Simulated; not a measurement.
# Atoms in LaTiO₃

LaTiO₃ (space group R3̄c, No. 167); a = 5.569 Å and c = 13.374 Å. Cell and atoms were relaxed with PBEsol.

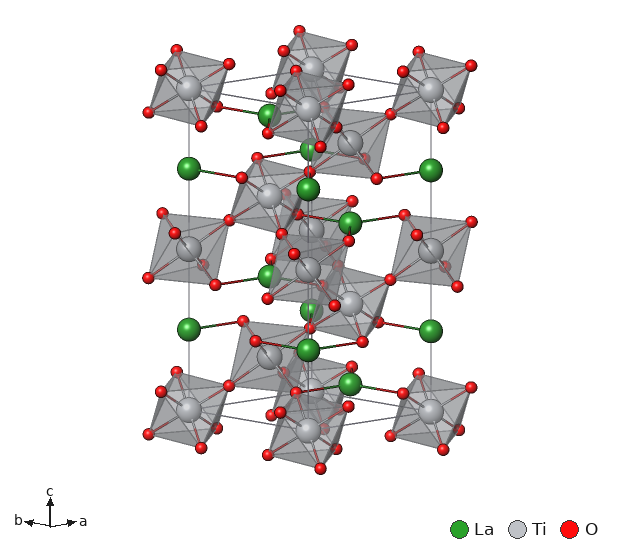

The Ti atoms sit inside the shaded polyhedra. Thin lines mark the conventional cell. Atoms beyond the cell are drawn where they complete the neighbours of those inside.

Around each La lie three O, in a flat triangle, 2.46 Å away. Around each Ti lie six O, at the corners of an octahedron, 1.98 Å away. The TiO₆ octahedra share corners with one another. Each O is bound to one La and two Ti. The bonds link all atoms into one three-dimensional net.

The conventional cell holds 6 formula units in 359.3 Å³, which makes a density of 6.51 g/cm³.

Run time: 62 s on 4 threads of Intel Xeon 6975P-C (Granite Rapids), shared host (cell relaxation, PBEsol, LaTiO3, 10 atoms, k-mesh 10×10×10, cutoff 420 eV).
